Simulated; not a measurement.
**Where Mg_Si puts its levels in the gap of Si3N4 (P6_3/m)**

Charge states of Mg_Si in Si3N4 (P6_3/m), set against the band edges. Model: a cell of 126 host atoms with 1 Si taken out and 1 Mg put in.

Calculated with an electronic-structure code; place-levels on PBEsol runs: charge-transition levels and formation energies with image-charge correction and potential alignment at the atomic sites; PAW set soft_1.

### 1. The starting structure

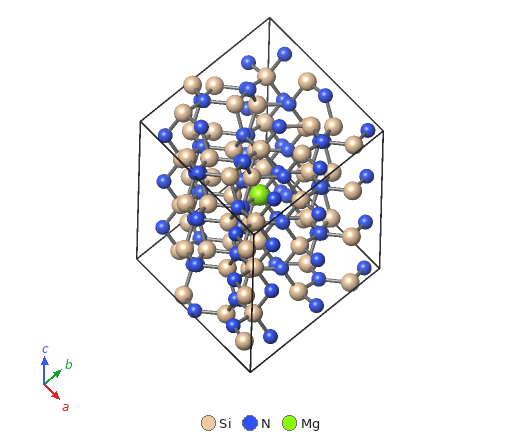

The starting structure, seen slightly off an axis (silicon light orange, nitrogen blue, magnesium green). Some periodic images of atoms are drawn too.

The cell holds 126 atoms: 53 Si, 72 N and 1 Mg. Its edges and angles: a = 13.206 Å, b = 13.206 Å, c = 8.731 Å, α = 90.0°, β = 90.0°, γ = 120.0°. It derives from Si3N4 (space group P6_3/m). Nearest the centre at fractional (0.353, 0.473, 0.583): Mg44 at 0.00 Å, N62 at 1.73 Å, N113 at 1.74 Å, N71 at 1.74 Å, N67 at 1.74 Å, Si86 at 2.91 Å, Si2 at 2.91 Å, Si56 at 3.00 Å.

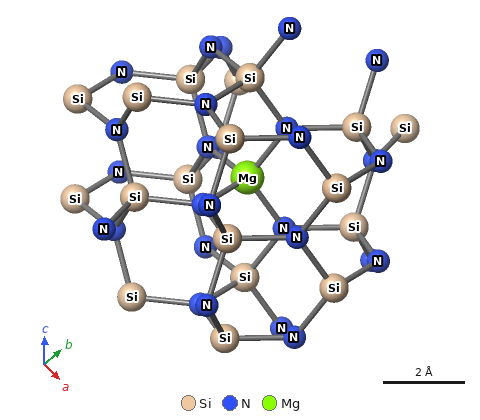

The atoms within 5 Å of the centre.

The host's dielectric constants go in as inputs: (4.29, 4.29, 4.37) for the electrons alone, (8.29, 8.29, 8.25) with the ions, from a response run on this crystal (DFPT, PBEsol) at that run's own cell.

The cell's shortest repeat is 8.7 Å.

### 2. The runs of each charge state

A transition level is the Fermi level at which two charge states cost the same, so each charge needs its own total energy, at its own relaxed structure.

Random displacements of about 0.05 Å break the site symmetry at the start, so that the relaxation can reach a distorted minimum if there is one. Forces are taken at one point at (¼, ¼, ¼). The cell holds 2 electrons more than the neutral one, with a uniform background that keeps it neutral on the whole.

The sampling was tested on the host first: at the k-points planned (1x1x1 shifted 0.25 0.25 0.25) its energy lies 0.000 eV an atom from the dense-mesh value, under the bound of 0.02 eV set for this test; that bounds the host's error, not the defect's.

One of the inputs; charge, spin and start change from state to state.

qm2.relax/input.yaml

```yaml
crystal:
  lattice:
    - [11.43668588, 6.60297367, 0.0]
    - [-11.43668588, 6.60297367, 0.0]
    - [0.0, 0.0, 8.73076733]
  atoms:
    - { symbol: Si, position: [0.01950046, 0.80655545, 0.25] }
    - { symbol: Si, position: [0.3528338, 0.47322211, 0.25] }
    - { symbol: Si, position: [0.68616713, 0.13988878, 0.25] }
    - { symbol: Si, position: [0.21294502, 0.01950046, 0.08333333] }
    - { symbol: Si, position: [0.54627835, 0.68616713, 0.08333333] }
    - { symbol: Si, position: [0.87961168, 0.3528338, 0.08333333] }
    - { symbol: Si, position: [0.13988878, 0.45372165, 0.08333333] }
    - { symbol: Si, position: [0.47322211, 0.12038832, 0.08333333] }
    - { symbol: Si, position: [0.80655545, 0.78705498, 0.08333333] }
    - { symbol: Si, position: [0.19344455, 0.21294502, 0.25] }
    - { symbol: Si, position: [0.52677789, 0.87961168, 0.25] }
    - { symbol: Si, position: [0.86011122, 0.54627835, 0.25] }
    - { symbol: Si, position: [0.12038832, 0.6471662, 0.25] }
    - { symbol: Si, position: [0.45372165, 0.31383287, 0.25] }
    - { symbol: Si, position: [0.78705498, 0.98049954, 0.25] }
    - { symbol: Si, position: [0.31383287, 0.86011122, 0.08333333] }
    - { symbol: Si, position: [0.6471662, 0.52677789, 0.08333333] }
    - { symbol: Si, position: [0.98049954, 0.19344455, 0.08333333] }
    - { symbol: "N", position: [0.0, 0.66666667, 0.25] }
    - { symbol: "N", position: [0.33333333, 0.33333333, 0.25] }
    - { symbol: "N", position: [0.66666667, 0.0, 0.25] }
    - { symbol: "N", position: [0.0, 0.33333333, 0.08333333] }
    - { symbol: "N", position: [0.33333333, 0.0, 0.08333333] }
    - { symbol: "N", position: [0.66666667, 0.66666667, 0.08333333] }
    - { symbol: "N", position: [0.21345843, 0.45653274, 0.25] }
    - { symbol: "N", position: [0.54679176, 0.12319941, 0.25] }
    - { symbol: "N", position: [0.8801251, 0.78986608, 0.25] }
    - { symbol: "N", position: [0.09025902, 0.8801251, 0.08333333] }
    - { symbol: "N", position: [0.42359235, 0.54679176, 0.08333333] }
    - { symbol: "N", position: [0.75692569, 0.21345843, 0.08333333] }
    - { symbol: "N", position: [0.12319941, 0.57640765, 0.08333333] }
    - { symbol: "N", position: [0.45653274, 0.24307431, 0.08333333] }
    - { symbol: "N", position: [0.78986608, 0.90974098, 0.08333333] }
    - { symbol: "N", position: [0.21013392, 0.09025902, 0.25] }
    - { symbol: "N", position: [0.54346726, 0.75692569, 0.25] }
    - { symbol: "N", position: [0.87680059, 0.42359235, 0.25] }
    - { symbol: "N", position: [0.1198749, 0.21013392, 0.08333333] }
    - { symbol: "N", position: [0.45320824, 0.87680059, 0.08333333] }
    - { symbol: "N", position: [0.78654157, 0.54346726, 0.08333333] }
    - { symbol: "N", position: [0.24307431, 0.78654157, 0.25] }
    - { symbol: "N", position: [0.57640765, 0.45320824, 0.25] }
    - { symbol: "N", position: [0.90974098, 0.1198749, 0.25] }
    - { symbol: Si, position: [0.01950046, 0.80655545, 0.58333333] }
    - { symbol: Mg, position: [0.3528338, 0.47322211, 0.58333333] }
    - { symbol: Si, position: [0.68616713, 0.13988878, 0.58333333] }
    - { symbol: Si, position: [0.21294502, 0.01950046, 0.41666667] }
    - { symbol: Si, position: [0.54627835, 0.68616713, 0.41666667] }
    - { symbol: Si, position: [0.87961168, 0.3528338, 0.41666667] }
    - { symbol: Si, position: [0.13988878, 0.45372165, 0.41666667] }
    - { symbol: Si, position: [0.47322211, 0.12038832, 0.41666667] }
    - { symbol: Si, position: [0.80655545, 0.78705498, 0.41666667] }
    - { symbol: Si, position: [0.19344455, 0.21294502, 0.58333333] }
    - { symbol: Si, position: [0.52677789, 0.87961168, 0.58333333] }
    - { symbol: Si, position: [0.86011122, 0.54627835, 0.58333333] }
    - { symbol: Si, position: [0.12038832, 0.6471662, 0.58333333] }
    - { symbol: Si, position: [0.45372165, 0.31383287, 0.58333333] }
    - { symbol: Si, position: [0.78705498, 0.98049954, 0.58333333] }
    - { symbol: Si, position: [0.31383287, 0.86011122, 0.41666667] }
    - { symbol: Si, position: [0.6471662, 0.52677789, 0.41666667] }
    - { symbol: Si, position: [0.98049954, 0.19344455, 0.41666667] }
    - { symbol: "N", position: [0.0, 0.66666667, 0.58333333] }
    - { symbol: "N", position: [0.33333333, 0.33333333, 0.58333333] }
    - { symbol: "N", position: [0.66666667, 0.0, 0.58333333] }
    - { symbol: "N", position: [0.0, 0.33333333, 0.41666667] }
    - { symbol: "N", position: [0.33333333, 0.0, 0.41666667] }
    - { symbol: "N", position: [0.66666667, 0.66666667, 0.41666667] }
    - { symbol: "N", position: [0.21345843, 0.45653274, 0.58333333] }
    - { symbol: "N", position: [0.54679176, 0.12319941, 0.58333333] }
    - { symbol: "N", position: [0.8801251, 0.78986608, 0.58333333] }
    - { symbol: "N", position: [0.09025902, 0.8801251, 0.41666667] }
    - { symbol: "N", position: [0.42359235, 0.54679176, 0.41666667] }
    - { symbol: "N", position: [0.75692569, 0.21345843, 0.41666667] }
    - { symbol: "N", position: [0.12319941, 0.57640765, 0.41666667] }
    - { symbol: "N", position: [0.45653274, 0.24307431, 0.41666667] }
    - { symbol: "N", position: [0.78986608, 0.90974098, 0.41666667] }
    - { symbol: "N", position: [0.21013392, 0.09025902, 0.58333333] }
    - { symbol: "N", position: [0.54346726, 0.75692569, 0.58333333] }
    - { symbol: "N", position: [0.87680059, 0.42359235, 0.58333333] }
    - { symbol: "N", position: [0.1198749, 0.21013392, 0.41666667] }
    - { symbol: "N", position: [0.45320824, 0.87680059, 0.41666667] }
    - { symbol: "N", position: [0.78654157, 0.54346726, 0.41666667] }
    - { symbol: "N", position: [0.24307431, 0.78654157, 0.58333333] }
    - { symbol: "N", position: [0.57640765, 0.45320824, 0.58333333] }
    - { symbol: "N", position: [0.90974098, 0.1198749, 0.58333333] }
    - { symbol: Si, position: [0.01950046, 0.80655545, 0.91666667] }
    - { symbol: Si, position: [0.3528338, 0.47322211, 0.91666667] }
    - { symbol: Si, position: [0.68616713, 0.13988878, 0.91666667] }
    - { symbol: Si, position: [0.21294502, 0.01950046, 0.75] }
    - { symbol: Si, position: [0.54627835, 0.68616713, 0.75] }
    - { symbol: Si, position: [0.87961168, 0.3528338, 0.75] }
    - { symbol: Si, position: [0.13988878, 0.45372165, 0.75] }
    - { symbol: Si, position: [0.47322211, 0.12038832, 0.75] }
    - { symbol: Si, position: [0.80655545, 0.78705498, 0.75] }
    - { symbol: Si, position: [0.19344455, 0.21294502, 0.91666667] }
    - { symbol: Si, position: [0.52677789, 0.87961168, 0.91666667] }
    - { symbol: Si, position: [0.86011122, 0.54627835, 0.91666667] }
    - { symbol: Si, position: [0.12038832, 0.6471662, 0.91666667] }
    - { symbol: Si, position: [0.45372165, 0.31383287, 0.91666667] }
    - { symbol: Si, position: [0.78705498, 0.98049954, 0.91666667] }
    - { symbol: Si, position: [0.31383287, 0.86011122, 0.75] }
    - { symbol: Si, position: [0.6471662, 0.52677789, 0.75] }
    - { symbol: Si, position: [0.98049954, 0.19344455, 0.75] }
    - { symbol: "N", position: [0.0, 0.66666667, 0.91666667] }
    - { symbol: "N", position: [0.33333333, 0.33333333, 0.91666667] }
    - { symbol: "N", position: [0.66666667, 0.0, 0.91666667] }
    - { symbol: "N", position: [0.0, 0.33333333, 0.75] }
    - { symbol: "N", position: [0.33333333, 0.0, 0.75] }
    - { symbol: "N", position: [0.66666667, 0.66666667, 0.75] }
    - { symbol: "N", position: [0.21345843, 0.45653274, 0.91666667] }
    - { symbol: "N", position: [0.54679176, 0.12319941, 0.91666667] }
    - { symbol: "N", position: [0.8801251, 0.78986608, 0.91666667] }
    - { symbol: "N", position: [0.09025902, 0.8801251, 0.75] }
    - { symbol: "N", position: [0.42359235, 0.54679176, 0.75] }
    - { symbol: "N", position: [0.75692569, 0.21345843, 0.75] }
    - { symbol: "N", position: [0.12319941, 0.57640765, 0.75] }
    - { symbol: "N", position: [0.45653274, 0.24307431, 0.75] }
    - { symbol: "N", position: [0.78986608, 0.90974098, 0.75] }
    - { symbol: "N", position: [0.21013392, 0.09025902, 0.91666667] }
    - { symbol: "N", position: [0.54346726, 0.75692569, 0.91666667] }
    - { symbol: "N", position: [0.87680059, 0.42359235, 0.91666667] }
    - { symbol: "N", position: [0.1198749, 0.21013392, 0.75] }
    - { symbol: "N", position: [0.45320824, 0.87680059, 0.75] }
    - { symbol: "N", position: [0.78654157, 0.54346726, 0.75] }
    - { symbol: "N", position: [0.24307431, 0.78654157, 0.91666667] }
    - { symbol: "N", position: [0.57640765, 0.45320824, 0.91666667] }
    - { symbol: "N", position: [0.90974098, 0.1198749, 0.91666667] }
  host:
    repeats: [1, 1, 3]
    atoms:
      - { symbol: Si, position: [0.01950046, 0.80655545, 0.75] }
      - { symbol: Si, position: [0.3528338, 0.47322211, 0.75] }
      # ... 40 more atoms of the perfect host
total_charge: -2
basis:
  ecutwfc: 420
  xc_grid: 2
hamiltonian:
  xc: pbesol
  pseudopotentials: { kind: paw, paw: { folder: soft_1 }, xc_functional: pbe }
kpoints:
  mp_grid: { grid: [1, 1, 1], shift: [0.25, 0.25, 0.25] }
scf:
  occupations: { method: fixed }
  max_iter: 100
output:
  forces: true
  charged_corrections:
    epsilon: [4.29, 4.29, 4.37]
    static_epsilon: [8.29, 8.29, 8.25]
    defect_position: [0.352834, 0.473222, 0.583333]
relax:
  f_tol: 0.02
  max_steps: 80
  random_displacement: { amplitude: 0.05, seed: 2769 }
checkpoint:
  write: "../qm2.relax.run"
  compress: false
  write_wavefunctions: true
  write_every: 100000
```

On the command line:

```console
$ dft run input.yaml --threads 4 --pin off --max-ram 15073MiB --backend cpu --events-out ev --progress --plain --runs-dir out
```

The relaxed structure is kept and the sampling changed to a 2×2×2 shifted mesh.

The run of this state that the levels use, under PBEsol:

qm2.point/input.yaml

```yaml
crystal:
  checkpoint: "../qm2.relax.run"
  host: checkpoint
total_charge: -2
basis:
  ecutwfc: 420
  xc_grid: 2
hamiltonian:
  xc: pbesol
  pseudopotentials: { kind: paw, paw: { folder: soft_1 }, xc_functional: pbe }
kpoints:
  mp_grid: { grid: [2, 2, 2], shift: [0.5, 0.5, 0.5] }
scf:
  occupations: { method: fermi_dirac, width: 0.01 }
  max_iter: 100
output:
  forces: true
  eigenvalues: true
  charged_corrections:
    epsilon: [4.29, 4.29, 4.37]
    static_epsilon: [8.29, 8.29, 8.25]
    defect_position: [0.352834, 0.473222, 0.583333]
  eigenstates: { localisation: true }
  populations: true
checkpoint:
  read: "../qm2.relax.run"
  write: "../qm2.point.run"
  compress: false
  write_wavefunctions: false
  write_every: 100000
```

Relaxations under PBEsol at one point at (¼, ¼, ¼); times on 4 threads of Arm Neoverse V1, shared host:

| charge | moment (μB) | occupations | outcome | steps | largest displacement against the far atoms (Å) | time |
| --- | --- | --- | --- | --- | --- | --- |
| −2 | 0 | fixed | converged | 6 | 0.22 | 3.4 min |
| −1 | 1 | fixed | converged | 9 | 0.22 | 15 min |
| 0 | 0 | fixed | not converged | - | - | 2.6 min |
| 0 | 0 | fermi-dirac | converged | 7 | 0.22 | 5.9 min |
| 0 | 2 | fixed | converged | 8 | 0.22 | 12 min |
| +1 | 1 | fixed | converged | 9 | 0.22 | 20 min |
| +1 | 3 | fixed | not converged | - | - | 8 min |
| +1 | 3 | fermi-dirac | converged | 7 | 0.22 | 11 min |

Single points under PBEsol at a 2×2×2 shifted mesh; times on 4 threads of Arm Neoverse V1, shared host:

| charge | moment (μB) | occupations | outcome | time |
| --- | --- | --- | --- | --- |
| −2 | 0 | fermi-dirac | converged | 3.7 min |
| −1 | 1 | fermi-dirac | converged | 12 min |
| 0 | 0 | fermi-dirac | converged | 5.6 min |
| 0 | 2 | fermi-dirac | converged | 11 min |
| +1 | 1 | fermi-dirac | converged | 13 min |
| +1 | 3 | fermi-dirac | converged | 12 min |

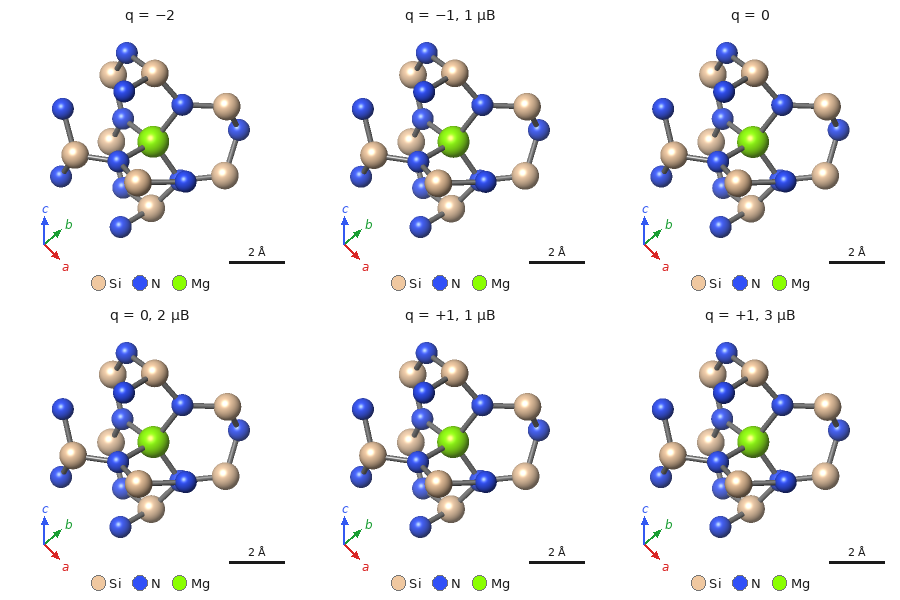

The structures near the centre after relaxation with PBEsol, by charge.

Distances (Å) from Mg44 to the nearest atoms after relaxation with PBEsol:

| charge | moment (μB) | 1. | 2. | 3. | 4. | 5. | 6. |
| --- | --- | --- | --- | --- | --- | --- | --- |
| −2 | 0 | N 1.93 | N 1.93 | N 1.94 | N 1.95 | Si 2.91 | Si 2.91 |
| −1 | 1 | N 1.92 | N 1.92 | N 1.95 | N 1.96 | Si 2.91 | Si 2.91 |
| 0 | 0 | N 1.93 | N 1.93 | N 1.95 | N 1.96 | Si 2.92 | Si 2.92 |
| 0 | 2 | N 1.92 | N 1.92 | N 1.95 | N 1.96 | Si 2.91 | Si 2.91 |
| +1 | 1 | N 1.92 | N 1.92 | N 1.96 | N 1.96 | Si 2.91 | Si 2.91 |
| +1 | 3 | N 1.92 | N 1.93 | N 1.96 | N 1.96 | Si 2.91 | Si 2.91 |

[end of part 1 of 2]

[Logs are printed without paths, hosts, clocks, repeated set-up lines and the standing remarks that a program may print on its own settings, such as how far it seeks lower states.]

[Hosts, paths, dates, database ids (printed as entryN), source tags and the programs' standing remarks are cut or masked in the printed files.]

[Where a table of states has a column of steps, it counts the stored structures, which are thinned; the runs took as many ionic steps or more.]

[A defect's name tells the site on which it was built; relaxed atoms can leave that site.]

[For some hosts the program warned that the k-mesh of the response run may be too coarse for force constants and the static dielectric constant; such warnings are not shown here.]
